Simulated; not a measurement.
# AlNH (doublet): PBE, r2SCAN, PBE0, B3LYP, wB97M-V, B2PLYP, RPA-PBE over vertical spin and charge gaps, cc-pVTZ

Aim: run AlNH (doublet) with these functionals over vertical spin and charge gaps, and hold them against the top wave-function level at the same points.

Program: an electronic-structure code, Gaussian basis. Level of theory: cc-pVTZ, all electrons in the functionals, frozen cores in the correlation of double hybrids and RPA. These are calculated values, not measurements.

Plan: PBE, r2SCAN, PBE0, B3LYP, wB97M-V, B2PLYP, RPA-PBE, at charge 0, doublet; charge 0, quartet; charge 1, singlet; charge 1, triplet.

12 further runs of the same task are left out: 7 for a known fault of the program, 5 set aside as unsound or not needed.

## Step 1: The geometry

The geometry is a PBE0/def2-TZVP stationary point (not a proven minimum).

3 atoms, charge 0, spin multiplicity 2.

Atoms are counted from 1 here; the program's logs count them from 0.

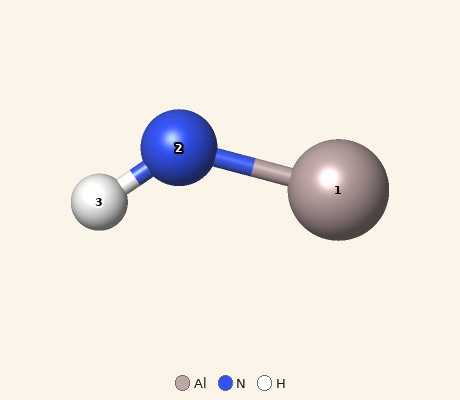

The geometry (aluminium light grey, nitrogen blue, hydrogen white); atoms are numbered from 1 in the order of the file.

No dispersion term is added; wB97M-V holds VV10 nonlocal correlation. B3LYP takes the VWN-RPA correlation.

The geometry shown and the zero of energy belong to the point charge 0, doublet. The yardstick, UCCSD(T), and other wave-function levels (R restricted, U unrestricted, valence and pair active spaces) come from earlier runs.

## Step 2: PBE, charge 0, doublet

in.yaml

```yaml
crystal:
  periodic: [false, false, false]
  atoms:
    - {symbol: Al, position_ang: [0.000000, 0.032676, 0.636525]}
    - {symbol: N, position_ang: [0.000000, -0.106661, -1.095305]}
    - {symbol: H, position_ang: [0.000000, 0.607486, -1.818390]}
basis:
  gaussian: {orbitals: cc-pVTZ}
magnetization: {spin_polarized: true, initial_magnetization: 1}
hamiltonian: {xc: {name: PBE}}
output: {orbitals: {seedname: orbitals}}
```

Command:

```sh
> dft run in.yaml --threads 1 --pin off --events-out ev --progress --plain --max-ram 4096MiB --backend cpu
```

The log of the run, cut to the lines that bear on the results:

```text
Functional definition: PBE
  name "PBE"
  cite "Perdew, Burke & Ernzerhof, Phys. Rev. Lett. 77, 3865 (1996) doi:10.1103/PhysRevLett.77.3865"
  parent pbe
[...]
508 factors; their error is unknown
[...]
mean field -8096.57966396 eV, -297.5438145919 hartree, gradient 2.2e-5 eV, S^2 0.767274; 4 other end points of the search recorded, 0 dependent functions left out
reference -8096.57969355 eV, -297.5438156793 hartree; 11, 10 occupied and 67, 68 virtual orbitals, 508 factors
Total energy: -8096.57969355 eV, -297.5438156793 hartree
```

It took 2.3 s on 1 thread of AMD EPYC 7R13, shared host.

From the report: ⟨S²⟩ of the determinant 0.767 (pure doublet: 0.75).

## Step 3: PBE, charge 0, quartet

in.yaml: that of step 2 with these lines changed.

```diff
@@ -8,3 +8,3 @@
   gaussian: {orbitals: cc-pVTZ}
-magnetization: {spin_polarized: true, initial_magnetization: 1}
+magnetization: {spin_polarized: true, initial_magnetization: 3}
 hamiltonian: {xc: {name: PBE}}
```

The command is unchanged.

The log of the run, cut to the lines that bear on the results:

```text
Functional definition: PBE
  name "PBE"
  cite "Perdew, Burke & Ernzerhof, Phys. Rev. Lett. 77, 3865 (1996) doi:10.1103/PhysRevLett.77.3865"
  parent pbe
[...]
508 factors; their error is unknown
[...]
mean field -8093.44211973 eV, -297.4285119680 hartree, gradient 6.4e-6 eV, S^2 3.753994; 17 other end points of the search recorded, 0 dependent functions left out
reference -8093.44215294 eV, -297.4285131883 hartree; 12, 9 occupied and 66, 69 virtual orbitals, 508 factors
Total energy: -8093.44215294 eV, -297.4285131883 hartree
```

Wall time 12 s (1 thread of AMD EPYC 7R13, shared host).

From the report: ⟨S²⟩ of the determinant 3.754 (pure quartet: 3.75).

From charge 0, doublet: +302.7 kJ/mol.

## Step 4: PBE, charge 1, singlet

in.yaml: that of step 3 with these lines changed.

```diff
@@ -8,3 +8,4 @@
   gaussian: {orbitals: cc-pVTZ}
-magnetization: {spin_polarized: true, initial_magnetization: 3}
+total_charge: 1
+magnetization: {spin_polarized: true, initial_magnetization: 0}
 hamiltonian: {xc: {name: PBE}}
```

The command is unchanged.

The log of the run, cut to the lines that bear on the results:

```text
Functional definition: PBE
  name "PBE"
  cite "Perdew, Burke & Ernzerhof, Phys. Rev. Lett. 77, 3865 (1996) doi:10.1103/PhysRevLett.77.3865"
  parent pbe
[...]
508 factors; their error is unknown
[...]
mean field -8087.65554699 eV, -297.2158593419 hartree, gradient 3.4e-6 eV, S^2 0.990863; 16 other end points of the search recorded, 0 dependent functions left out
reference -8087.65558048 eV, -297.2158605729 hartree; 10, 10 occupied and 68, 68 virtual orbitals, 508 factors
Total energy: -8087.65558048 eV, -297.2158605729 hartree
```

Wall time 13 s (1 thread of AMD EPYC 7R13, shared host).

From the report: ⟨S²⟩ of the determinant 0.991 (pure singlet: 0.00). The determinant is far from a pure spin state, so its energy mixes those of several spin states (harmless only where they are near-degenerate, as at dissociation).

From charge 0, doublet: +861.0 kJ/mol.

## Step 5: PBE, charge 1, triplet

in.yaml: that of step 4 with these lines changed.

```diff
@@ -9,3 +9,3 @@
 total_charge: 1
-magnetization: {spin_polarized: true, initial_magnetization: 0}
+magnetization: {spin_polarized: true, initial_magnetization: 2}
 hamiltonian: {xc: {name: PBE}}
```

Same command.

The log of the run, cut to the lines that bear on the results:

```text
Functional definition: PBE
  name "PBE"
  cite "Perdew, Burke & Ernzerhof, Phys. Rev. Lett. 77, 3865 (1996) doi:10.1103/PhysRevLett.77.3865"
  parent pbe
[...]
508 factors; their error is unknown
[...]
mean field -8087.80508501 eV, -297.2213547629 hartree, gradient 4.3e-5 eV, S^2 2.007646; 5 other end points of the search recorded, 0 dependent functions left out
reference -8087.80511871 eV, -297.2213560014 hartree; 11, 9 occupied and 67, 69 virtual orbitals, 508 factors
Total energy: -8087.80511871 eV, -297.2213560014 hartree
```

It took 2.7 s on 1 thread of AMD EPYC 7R13, shared host.

From the report: ⟨S²⟩ of the determinant 2.008 (pure triplet: 2.00).

From charge 0, doublet: +846.6 kJ/mol.

## Step 6: r2SCAN, charge 0, doublet

in.yaml: that of step 5 with these lines changed.

```diff
@@ -8,5 +8,3 @@
   gaussian: {orbitals: cc-pVTZ}
-total_charge: 1
-magnetization: {spin_polarized: true, initial_magnetization: 2}
-hamiltonian: {xc: {name: PBE}}
-output: {orbitals: {seedname: orbitals}}
+magnetization: {spin_polarized: true, initial_magnetization: 1}
+hamiltonian: {xc: {name: r2SCAN}}
```

Launched as before.

The log of the run, cut to the lines that bear on the results:

```text
Functional definition: r2SCAN
  name "r2SCAN"
  cite "Furness, Kaplan, Ning, Perdew & Sun, J. Phys. Chem. Lett. 11, 8208 (2020) doi:10.1021/acs.jpclett.0c02405"
  cite "Furness, Kaplan, Ning, Perdew & Sun, J. Phys. Chem. Lett. 11, 9248 (2020) doi:10.1021/acs.jpclett.0c03077"
  parent r2scan
[...]
508 factors; their error is unknown
[...]
mean field -8100.41295796 eV, -297.6846855479 hartree, gradient 4.6e-6 eV, S^2 0.804381; 4 other end points of the search recorded, 0 dependent functions left out
reference -8100.41297121 eV, -297.6846860347 hartree; 11, 10 occupied and 67, 68 virtual orbitals, 508 factors
Total energy: -8100.41297121 eV, -297.6846860347 hartree
```

It took 6.5 s on 1 thread of AMD EPYC 7R13, shared host.

From the report: ⟨S²⟩ of the determinant 0.804 (pure doublet: 0.75).

## Step 7: r2SCAN, charge 0, quartet

in.yaml: that of step 6 with these lines changed.

```diff
@@ -8,3 +8,4 @@
   gaussian: {orbitals: cc-pVTZ}
-magnetization: {spin_polarized: true, initial_magnetization: 1}
+magnetization: {spin_polarized: true, initial_magnetization: 3}
 hamiltonian: {xc: {name: r2SCAN}}
+output: {forces: true}
```

The command is unchanged.

The log of the run:

```text
Functional definition: r2SCAN
  name "r2SCAN"
  cite "Furness, Kaplan, Ning, Perdew & Sun, J. Phys. Chem. Lett. 11, 8208 (2020) doi:10.1021/acs.jpclett.0c02405"
  cite "Furness, Kaplan, Ning, Perdew & Sun, J. Phys. Chem. Lett. 11, 9248 (2020) doi:10.1021/acs.jpclett.0c03077"
  parent r2scan
  parameter k0 = 0.174
  parameter k1 = 0.065
  parameter a1 = 4.9479
  exchange = r2scan_x(k0 = k0, k1 = k1, a1 = a1)
  correlation = r2scan_c
508 factors; their error is unknown
mean field evaluation 1: about -8092.7039 eV, gradient 3.3e1 eV
mean field evaluation 2: about -8058.1236 eV, gradient 7.0e1 eV
mean field evaluation 4: about -8097.4569 eV, gradient 3.9e0 eV
mean field evaluation 8: about -8097.5603 eV, gradient 6.6e-2 eV
mean field evaluation 16: about -8097.5494 eV, gradient 1.9e-4 eV
mean field evaluation 32: about -8097.5947 eV, gradient 2.2e-5 eV
mean field evaluation 64: about -8097.2628 eV, gradient 8.8e-2 eV
mean field evaluation 96: about -8097.5823 eV, gradient 2.1e-1 eV
mean field evaluation 128: about -8097.5732 eV, gradient 2.2e0 eV
mean field -8097.59465126 eV, -297.5811146870 hartree, gradient 7.4e-6 eV, S^2 3.758543; 15 other end points of the search recorded, 0 dependent functions left out
the calculation of the forces begins
reference -8097.59466544 eV, -297.5811152080 hartree; 12, 9 occupied and 66, 69 virtual orbitals, 508 factors
Total energy: -8097.59466544 eV, -297.5811152080 hartree
Atom 0 at     0.000000     0.032676     0.636525 Å, force     0.000002     0.267027     2.643501 eV/Å
Atom 1 at     0.000000    -0.106661    -1.095305 Å, force    -0.000004    -0.354677    -2.686529 eV/Å
Atom 2 at     0.000000     0.607486    -1.818390 Å, force     0.000002     0.087651     0.043028 eV/Å
Dipole moment:     0.031837     0.173040    -0.102594 e Å
```

Run time: 23 s. Hardware: 1 thread of AMD EPYC 7R13, shared host.

From the report: ⟨S²⟩ of the determinant 3.759 (pure quartet: 3.75).

From charge 0, doublet: +271.9 kJ/mol.

## Step 8: r2SCAN, charge 1, singlet

in.yaml: that of step 7 with these lines changed.

```diff
@@ -8,4 +8,4 @@
   gaussian: {orbitals: cc-pVTZ}
-magnetization: {spin_polarized: true, initial_magnetization: 3}
+total_charge: 1
+magnetization: {spin_polarized: true, initial_magnetization: 0}
 hamiltonian: {xc: {name: r2SCAN}}
-output: {forces: true}
```

Launched as before.

The log of the run, cut to the lines that bear on the results:

```text
Functional definition: r2SCAN
  name "r2SCAN"
  cite "Furness, Kaplan, Ning, Perdew & Sun, J. Phys. Chem. Lett. 11, 8208 (2020) doi:10.1021/acs.jpclett.0c02405"
  cite "Furness, Kaplan, Ning, Perdew & Sun, J. Phys. Chem. Lett. 11, 9248 (2020) doi:10.1021/acs.jpclett.0c03077"
  parent r2scan
[...]
508 factors; their error is unknown
[...]
mean field -8091.70963371 eV, -297.3648442812 hartree, gradient 2.3e-6 eV, S^2 1.009131; 9 other end points of the search recorded, 0 dependent functions left out
reference -8091.70964745 eV, -297.3648447862 hartree; 10, 10 occupied and 68, 68 virtual orbitals, 508 factors
Total energy: -8091.70964745 eV, -297.3648447862 hartree
```

Run time: 13 s. Hardware: 1 thread of AMD EPYC 7R13, shared host.

From the report: ⟨S²⟩ of the determinant 1.009 (pure singlet: 0.00). The determinant is far from a pure spin state, so its energy mixes those of several spin states (harmless only where they are near-degenerate, as at dissociation).

From charge 0, doublet: +839.7 kJ/mol.

## Step 9: r2SCAN, charge 1, triplet

in.yaml: that of step 8 with these lines changed.

```diff
@@ -9,3 +9,4 @@
 total_charge: 1
-magnetization: {spin_polarized: true, initial_magnetization: 0}
+magnetization: {spin_polarized: true, initial_magnetization: 2}
 hamiltonian: {xc: {name: r2SCAN}}
+output: {forces: true}
```

The command is unchanged.

The log of the run:

```text
Functional definition: r2SCAN
  name "r2SCAN"
  cite "Furness, Kaplan, Ning, Perdew & Sun, J. Phys. Chem. Lett. 11, 8208 (2020) doi:10.1021/acs.jpclett.0c02405"
  cite "Furness, Kaplan, Ning, Perdew & Sun, J. Phys. Chem. Lett. 11, 9248 (2020) doi:10.1021/acs.jpclett.0c03077"
  parent r2scan
  parameter k0 = 0.174
  parameter k1 = 0.065
  parameter a1 = 4.9479
  exchange = r2scan_x(k0 = k0, k1 = k1, a1 = a1)
  correlation = r2scan_c
508 factors; their error is unknown
mean field evaluation 1: about -8076.1357 eV, gradient 6.0e1 eV
mean field evaluation 2: about -7992.9708 eV, gradient 1.0e2 eV
mean field evaluation 4: about -8091.5136 eV, gradient 7.1e0 eV
mean field evaluation 8: about -8091.8497 eV, gradient 1.0e-1 eV
mean field evaluation 16: about -8091.8397 eV, gradient 1.4e-4 eV
mean field -8091.83970687 eV, -297.3696243814 hartree, gradient 2.5e-5 eV, S^2 2.015406; 1 other end points of the search recorded, 0 dependent functions left out
the calculation of the forces begins
reference -8091.83972055 eV, -297.3696248844 hartree; 11, 9 occupied and 67, 69 virtual orbitals, 508 factors
Total energy: -8091.83972055 eV, -297.3696248844 hartree
Atom 0 at     0.000000     0.032676     0.636525 Å, force     0.000000     0.094478     1.570177 eV/Å
Atom 1 at     0.000000    -0.106661    -1.095305 Å, force    -0.000000    -0.279627    -1.305466 eV/Å
Atom 2 at     0.000000     0.607486    -1.818390 Å, force     0.000000     0.185149    -0.264711 eV/Å
Dipole moment:    -0.000000     0.205668     0.465210 e Å
```

Wall time 2.7 s (1 thread of AMD EPYC 7R13, shared host).

From the report: ⟨S²⟩ of the determinant 2.015 (pure triplet: 2.00).

From charge 0, doublet: +827.2 kJ/mol.

## Step 10: PBE0, charge 0, doublet

in.yaml: that of step 9 with these lines changed.

```diff
@@ -8,5 +8,4 @@
   gaussian: {orbitals: cc-pVTZ}
-total_charge: 1
-magnetization: {spin_polarized: true, initial_magnetization: 2}
-hamiltonian: {xc: {name: r2SCAN}}
-output: {forces: true}
+magnetization: {spin_polarized: true, initial_magnetization: 1}
+hamiltonian: {xc: {name: PBE0}}
+output: {orbitals: {seedname: orbitals}}
```

Launched as before.

The log of the run, cut to the lines that bear on the results:

```text
Functional definition: PBE0
  name "PBE0"
  cite "Adamo & Barone, J. Chem. Phys. 110, 6158 (1999) doi:10.1063/1.478522"
  cite "Perdew, Burke & Ernzerhof, Phys. Rev. Lett. 77, 3865 (1996) doi:10.1103/PhysRevLett.77.3865"
  parent pbe
[...]
523 factors; their error is unknown
[...]
mean field -8097.03951033 eV, -297.5607136342 hartree, gradient 1.1e-5 eV, S^2 0.794548; 3 other end points of the search recorded, 0 dependent functions left out
reference -8097.03953288 eV, -297.5607144629 hartree; 11, 10 occupied and 67, 68 virtual orbitals, 523 factors
Total energy: -8097.03953288 eV, -297.5607144629 hartree
```

Run time: 2.7 s. Hardware: 1 thread of AMD EPYC 7R13, shared host.

From the report: ⟨S²⟩ of the determinant 0.795 (pure doublet: 0.75).

## Step 11: PBE0, charge 0, quartet

in.yaml: that of step 10 with these lines changed.

```diff
@@ -8,4 +8,4 @@
   gaussian: {orbitals: cc-pVTZ}
-magnetization: {spin_polarized: true, initial_magnetization: 1}
+magnetization: {spin_polarized: true, initial_magnetization: 3}
 hamiltonian: {xc: {name: PBE0}}
-output: {orbitals: {seedname: orbitals}}
+output: {forces: true, orbitals: {seedname: orbitals}}
```

Launched as before.

The log of the run, cut to the lines that bear on the results:

```text
Functional definition: PBE0
  name "PBE0"
  cite "Adamo & Barone, J. Chem. Phys. 110, 6158 (1999) doi:10.1063/1.478522"
  cite "Perdew, Burke & Ernzerhof, Phys. Rev. Lett. 77, 3865 (1996) doi:10.1103/PhysRevLett.77.3865"
  parent pbe
[...]
523 factors; their error is unknown
[...]
mean field -8094.18393265 eV, -297.4557730899 hartree, gradient 5.5e-6 eV, S^2 3.755904; 8 other end points of the search recorded, 0 dependent functions left out
[...]
reference -8094.18395798 eV, -297.4557740207 hartree; 12, 9 occupied and 66, 69 virtual orbitals, 523 factors
Total energy: -8094.18395798 eV, -297.4557740207 hartree
Atom 0 at     0.000000     0.032676     0.636525 Å, force     0.000000     0.309328     2.588836 eV/Å
Atom 1 at     0.000000    -0.106661    -1.095305 Å, force    -0.000001    -0.427256    -2.714453 eV/Å
Atom 2 at     0.000000     0.607486    -1.818390 Å, force     0.000001     0.117929     0.125617 eV/Å
Dipole moment:    -0.033908     0.180309    -0.105000 e Å
```

It took 7.5 s on 1 thread of AMD EPYC 7R13, shared host.

From the report: ⟨S²⟩ of the determinant 3.756 (pure quartet: 3.75).

From charge 0, doublet: +275.5 kJ/mol.

## Step 12: PBE0, charge 1, singlet

in.yaml: that of step 11 with these lines changed.

```diff
@@ -8,4 +8,5 @@
   gaussian: {orbitals: cc-pVTZ}
-magnetization: {spin_polarized: true, initial_magnetization: 3}
+total_charge: 1
+magnetization: {spin_polarized: true, initial_magnetization: 0}
 hamiltonian: {xc: {name: PBE0}}
-output: {forces: true, orbitals: {seedname: orbitals}}
+output: {orbitals: {seedname: orbitals}}
```

Launched as before.

The log of the run, cut to the lines that bear on the results:

```text
Functional definition: PBE0
  name "PBE0"
  cite "Adamo & Barone, J. Chem. Phys. 110, 6158 (1999) doi:10.1063/1.478522"
  cite "Perdew, Burke & Ernzerhof, Phys. Rev. Lett. 77, 3865 (1996) doi:10.1103/PhysRevLett.77.3865"
  parent pbe
[...]
523 factors; their error is unknown
[...]
mean field -8088.31652011 eV, -297.2401496560 hartree, gradient 6.3e-6 eV, S^2 1.006923; 6 other end points of the search recorded, 0 dependent functions left out
reference -8088.31654513 eV, -297.2401505758 hartree; 10, 10 occupied and 68, 68 virtual orbitals, 523 factors
Total energy: -8088.31654513 eV, -297.2401505758 hartree
```

Wall time 6 s (1 thread of AMD EPYC 7R13, shared host).

From the report: ⟨S²⟩ of the determinant 1.007 (pure singlet: 0.00). The determinant is far from a pure spin state, so its energy mixes those of several spin states (harmless only where they are near-degenerate, as at dissociation).

From charge 0, doublet: +841.6 kJ/mol.

(Part 1 of 3 ends here.)
